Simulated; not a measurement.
# SiH₄ (singlet): correlated methods under varied settings

What do other methods and options give for SiH₄ (singlet) at this geometry, and how long do they take?

Computed with an electronic-structure code, Gaussian basis. Level: the settings change from run to run.

17 further runs of the same task are left out: 7 that didn't finish, 10 set aside as unsound or not needed.

### Step 1. The system

The geometry is a PBE0/def2-TZVP stationary point (not a proven minimum).

5 atoms, charge 0, spin multiplicity 1.

Atoms are counted from 1 here; the program's logs count them from 0.

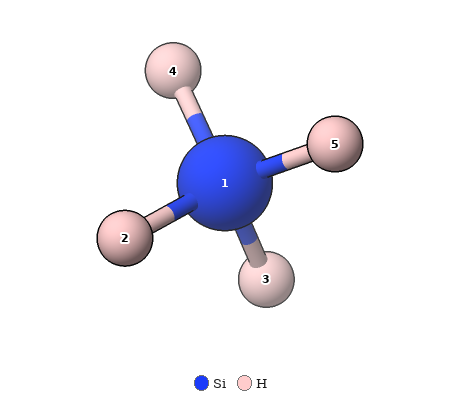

The geometry (silicon blue, hydrogen pink); atoms are numbered from 1 in the order of the file.

As a file:

```
Si    0.0000    0.0000    0.0000
H     0.8558    0.8587    0.8568
H    -0.8596   -0.8544    0.8574
H    -0.8547    0.8555   -0.8611
H     0.8584   -0.8599   -0.8531
```

### Step 2. CASCI(4,7)/6-31G

Contents of in.yaml:

```yaml
crystal:
  periodic: [false, false, false]
  atoms:
    - {symbol: Si, position_ang: [0.000000, 0.000000, 0.000000]}
    - {symbol: H, position_ang: [0.855850, 0.858745, 0.856831]}
    - {symbol: H, position_ang: [-0.859551, -0.854424, 0.857445]}
    - {symbol: H, position_ang: [-0.854730, 0.855535, -0.861149]}
    - {symbol: H, position_ang: [0.858431, -0.859856, -0.853127]}
basis:
  gaussian: {orbitals: 6-31G}
correlation: {active_space: {window: {electrons: 4, orbitals: 7}, fixed_orbitals: true}}
```

Run with:

```console
$ dft run in.yaml --threads 1 --pin off --events-out ev --progress --plain --max-ram 2393MiB
```

The program printed:

```text
Functional definition: HF
  name "HF"
  cite "Fock, Z. Phys. 61, 126 (1930) doi:10.1007/BF01340294"
  parent pbe
  exchange = exact_x
  correlation = 0
268 factors; integrals over basis functions are off by at most 1.8e-4 eV
mean field evaluation 1: about -7922.9405 eV, gradient 7.3e0 eV
mean field evaluation 2: about -7922.9434 eV, gradient 7.3e0 eV
mean field evaluation 4: about -7923.2438 eV, gradient 1.8e-1 eV
mean field evaluation 8: about -7923.2441 eV, gradient 2.7e-4 eV
mean field -7923.24408500 eV, -291.1738495560 hartree, gradient 1.4e-6 eV, S^2 0.000000; 0 other end points of the search recorded, 0 dependent functions left out
reference -7923.24408500 eV, -291.1738495560 hartree; 9, 9 occupied and 12, 12 virtual orbitals, 268 factors
state -7923.47857763 eV, -291.1824670012 hartree
WARN: the results are in doubt because the space or a class takes a part of the degenerate orbitals at -13.1272 eV
Total energy: -7923.47857763 eV, -291.1824670012 hartree
In doubt: the space or a class takes a part of the degenerate orbitals at -13.1272 eV
```

It took 0.12 s on 1 thread of Arm Neoverse V1, shared host.

From the report: 133 determinants; active occupations 1.99, 1.99, 0.01, 0.01, 0.00, 0.00, 0.00. The program marks this result as in doubt; its last lines say why.

### Step 3. MRCISD+Q(4,6)/STO-3G

in.yaml, as its differences from that of step 2:

```diff
@@ -9,3 +9,4 @@
 basis:
-  gaussian: {orbitals: 6-31G}
-correlation: {active_space: {window: {electrons: 4, orbitals: 7}, fixed_orbitals: true}}
+  gaussian: {orbitals: STO-3G, point_charges: [{charge: 1.00, position_ang: [4.886, 0.460, -0.623]}]}
+correlation: {method: fic_mrcisd_q, electrons: outside_noble_gas, active_space: {window: {electrons: 4, orbitals: 6}, states: [{multiplicity: 1, weights: [1, 0.5, 0.5, 1]}, {multiplicity: 3, weights: [1]}]}}
+scf: {lower_state_search: light}
```

The command is unchanged.

The program printed:

```text
Functional definition: HF
  name "HF"
  cite "Fock, Z. Phys. 61, 126 (1930) doi:10.1007/BF01340294"
  parent pbe
  exchange = exact_x
  correlation = 0
204 factors; integrals over basis functions are off by at most 2.6e-8 eV
mean field evaluation 1: about -7834.2297 eV, gradient 6.6e0 eV
mean field evaluation 2: about -7834.2211 eV, gradient 6.5e0 eV
mean field evaluation 4: about -7834.4180 eV, gradient 2.3e-1 eV
mean field evaluation 8: about -7834.4181 eV, gradient 8.8e-6 eV
mean field -7834.41808294 eV, -287.9095541887 hartree, gradient 8.8e-6 eV, S^2 0.000000; 0 other end points of the search recorded, 0 dependent functions left out
reference -7834.41808294 eV, -287.9095541887 hartree; 9, 9 occupied and 4, 4 virtual orbitals, 204 factors
state -7835.29718518 eV, -287.9418606002 hartree
state -7818.45756299 eV, -287.3230158991 hartree
state -7818.34169577 eV, -287.3187578571 hartree
state -7817.82740543 eV, -287.2998580358 hartree
contracted CI cycle   1: correlation 0.00000000 eV, 0.0000000000 hartree, residual 6.19e0 eV
contracted CI cycle   2: correlation -0.98604580 eV, -0.0362365147 hartree, residual 1.34e0 eV
contracted CI cycle   3: correlation -1.03037100 eV, -0.0378654358 hartree, residual 1.94e-1 eV
contracted CI cycle   4: correlation -1.03111777 eV, -0.0378928793 hartree, residual 3.58e-2 eV
contracted CI cycle   5: correlation -1.03114632 eV, -0.0378939284 hartree, residual 6.91e-3 eV
contracted CI cycle   6: correlation -1.03114760 eV, -0.0378939753 hartree, residual 1.95e-3 eV
contracted CI cycle   7: correlation -1.03114768 eV, -0.0378939782 hartree, residual 4.19e-4 eV
state -7835.29718518 eV, -287.9418606002 hartree; corrected -7836.35783977 eV, -287.9808389374 hartree
contracted CI cycle   1: correlation 0.00000000 eV, 0.0000000000 hartree, residual 5.80e0 eV
contracted CI cycle   2: correlation -1.14839451 eV, -0.0422027198 hartree, residual 1.33e0 eV
contracted CI cycle   3: correlation -1.20404015 eV, -0.0442476593 hartree, residual 3.35e-1 eV
contracted CI cycle   4: correlation -1.21563528 eV, -0.0446737725 hartree, residual 3.12e-1 eV
contracted CI cycle   5: correlation -1.22041304 eV, -0.0448493519 hartree, residual 1.35e-1 eV
contracted CI cycle   6: correlation -1.22100573 eV, -0.0448711330 hartree, residual 3.87e-2 eV
contracted CI cycle   7: correlation -1.22104875 eV, -0.0448727138 hartree, residual 8.87e-3 eV
contracted CI cycle   8: correlation -1.22105107 eV, -0.0448727993 hartree, residual 2.47e-3 eV
contracted CI cycle   9: correlation -1.22105143 eV, -0.0448728125 hartree, residual 1.47e-3 eV
contracted CI cycle  10: correlation -1.22105155 eV, -0.0448728168 hartree, residual 6.61e-4 eV
state -7818.45756299 eV, -287.3230158991 hartree; corrected -7819.77561746 eV, -287.3714535074 hartree
contracted CI cycle   1: correlation 0.00000000 eV, 0.0000000000 hartree, residual 6.03e0 eV
contracted CI cycle   2: correlation -1.39123894 eV, -0.0511270881 hartree, residual 1.49e0 eV
contracted CI cycle   3: correlation -1.45502723 eV, -0.0534712643 hartree, residual 3.28e-1 eV
contracted CI cycle   4: correlation -1.45892630 eV, -0.0536145527 hartree, residual 8.49e-2 eV
contracted CI cycle   5: correlation -1.45920991 eV, -0.0536249751 hartree, residual 2.91e-2 eV
contracted CI cycle   6: correlation -1.45927419 eV, -0.0536273372 hartree, residual 2.11e-2 eV
contracted CI cycle   7: correlation -1.45930848 eV, -0.0536285974 hartree, residual 1.39e-2 eV
contracted CI cycle   8: correlation -1.45931662 eV, -0.0536288967 hartree, residual 5.09e-3 eV
contracted CI cycle   9: correlation -1.45931745 eV, -0.0536289270 hartree, residual 1.41e-3 eV
contracted CI cycle  10: correlation -1.45931752 eV, -0.0536289297 hartree, residual 4.38e-4 eV
state -7818.34169577 eV, -287.3187578571 hartree; corrected -7819.91337506 eV, -287.3765160057 hartree
contracted CI cycle   1: correlation 0.00000000 eV, 0.0000000000 hartree, residual 6.33e0 eV
contracted CI cycle   2: correlation -1.34520507 eV, -0.0494353744 hartree, residual 1.50e0 eV
contracted CI cycle   3: correlation -1.42013340 eV, -0.0521889398 hartree, residual 3.47e-1 eV
contracted CI cycle   4: correlation -1.42521175 eV, -0.0523755656 hartree, residual 1.27e-1 eV
contracted CI cycle   5: correlation -1.42580044 eV, -0.0523971997 hartree, residual 3.78e-2 eV
contracted CI cycle   6: correlation -1.42585219 eV, -0.0523991017 hartree, residual 1.25e-2 eV
contracted CI cycle   7: correlation -1.42586046 eV, -0.0523994053 hartree, residual 5.57e-3 eV
contracted CI cycle   8: correlation -1.42586170 eV, -0.0523994509 hartree, residual 2.18e-3 eV
contracted CI cycle   9: correlation -1.42586196 eV, -0.0523994606 hartree, residual 1.28e-3 eV
contracted CI cycle  10: correlation -1.42586215 eV, -0.0523994676 hartree, residual 1.57e-3 eV
contracted CI cycle  11: correlation -1.42586231 eV, -0.0523994734 hartree, residual 9.55e-4 eV
contracted CI cycle  12: correlation -1.42586234 eV, -0.0523994747 hartree, residual 2.65e-4 eV
state -7817.82740543 eV, -287.2998580358 hartree; corrected -7819.35449279 eV, -287.3559774611 hartree
state -7822.60243954 eV, -287.4753373027 hartree
contracted CI cycle   1: correlation 0.00000000 eV, 0.0000000000 hartree, residual 6.13e0 eV
contracted CI cycle   2: correlation -1.04534373 eV, -0.0384156734 hartree, residual 1.32e0 eV
contracted CI cycle   3: correlation -1.09779534 eV, -0.0403432345 hartree, residual 2.03e-1 eV
contracted CI cycle   4: correlation -1.09973344 eV, -0.0404144586 hartree, residual 1.01e-1 eV
contracted CI cycle   5: correlation -1.10071907 eV, -0.0404506798 hartree, residual 7.58e-2 eV
contracted CI cycle   6: correlation -1.10094689 eV, -0.0404590520 hartree, residual 2.21e-2 eV
contracted CI cycle   7: correlation -1.10096268 eV, -0.0404596321 hartree, residual 5.19e-3 eV
contracted CI cycle   8: correlation -1.10096342 eV, -0.0404596594 hartree, residual 1.29e-3 eV
contracted CI cycle   9: correlation -1.10096347 eV, -0.0404596612 hartree, residual 3.35e-4 eV
state -7822.60243954 eV, -287.4753373027 hartree; corrected -7823.74263578 eV, -287.5172387416 hartree
Total energy: -7824.82486615 eV, -287.5570099741 hartree
```

Run time: 0.99 s. Hardware: 1 thread of Arm Neoverse V1, shared host.

From the report: 225 determinants; active occupations (of the averaged states) 1.76, 1.42, 0.33, 0.25, 0.13, 0.12.

### Step 4. CASSCF(4,3)/6-31G*

Contents of in.yaml:

```yaml
crystal:
  periodic: [false, false, false]
  atoms:
    - {symbol: Si, position_ang: [0.000000, 0.000000, 0.000000]}
    - {symbol: H, position_ang: [0.855850, 0.858745, 0.856831]}
    - {symbol: H, position_ang: [-0.859551, -0.854424, 0.857445]}
    - {symbol: H, position_ang: [-0.854730, 0.855535, -0.861149]}
    - {symbol: H, position_ang: [0.858431, -0.859856, -0.853127]}
basis:
  gaussian: {orbitals: "6-31G*"}
correlation: {active_space: {window: {electrons: 4, orbitals: 3}}}
scf: {lower_state_search: full}
output: {forces: true}
```

The command is unchanged.

The program printed, cut to the lines that bear on the results:

```text
Functional definition: HF
  name "HF"
  cite "Fock, Z. Phys. 61, 126 (1930) doi:10.1007/BF01340294"
  parent pbe
[...]
293 factors; integrals over basis functions are off by at most 6.9e-4 eV
[...]
mean field -7924.63597156 eV, -291.2250004437 hartree, gradient 2.4e-6 eV, S^2 0.000000; 0 other end points of the search recorded, 0 dependent functions left out
reference -7924.63597156 eV, -291.2250004437 hartree; 9, 9 occupied and 18, 18 virtual orbitals, 293 factors
state -7925.01265916 eV, -291.2388434576 hartree
[...]
WARN: the results are in doubt because the forces break the atoms' symmetry
Total energy: -7925.01265916 eV, -291.2388434576 hartree
Atom 0 at     0.000000     0.000000     0.000000 Å, force     0.236962    -0.237185     0.238738 eV/Å
Atom 1 at     0.855850     0.858745     0.856831 Å, force    -0.099752    -0.115197    -0.099819 eV/Å
Atom 2 at    -0.859551    -0.854424     0.857445 Å, force     0.115291     0.099566    -0.099896 eV/Å
Atom 3 at    -0.854730     0.855535    -0.861149 Å, force    -0.152423     0.152566    -0.153568 eV/Å
Atom 4 at     0.858431    -0.859856    -0.853127 Å, force    -0.100078     0.100250     0.114544 eV/Å
Dipole moment:    -0.010519     0.010529    -0.010598 e Å
In doubt: the forces break the atoms' symmetry
```

Wall time 0.42 s (1 thread of Arm Neoverse V1, shared host).

From the report: 9 determinants; active occupations 2.00, 1.98, 0.02. The program marks this result as in doubt; its last lines say why.

(Part 1 of 2 ends here.)
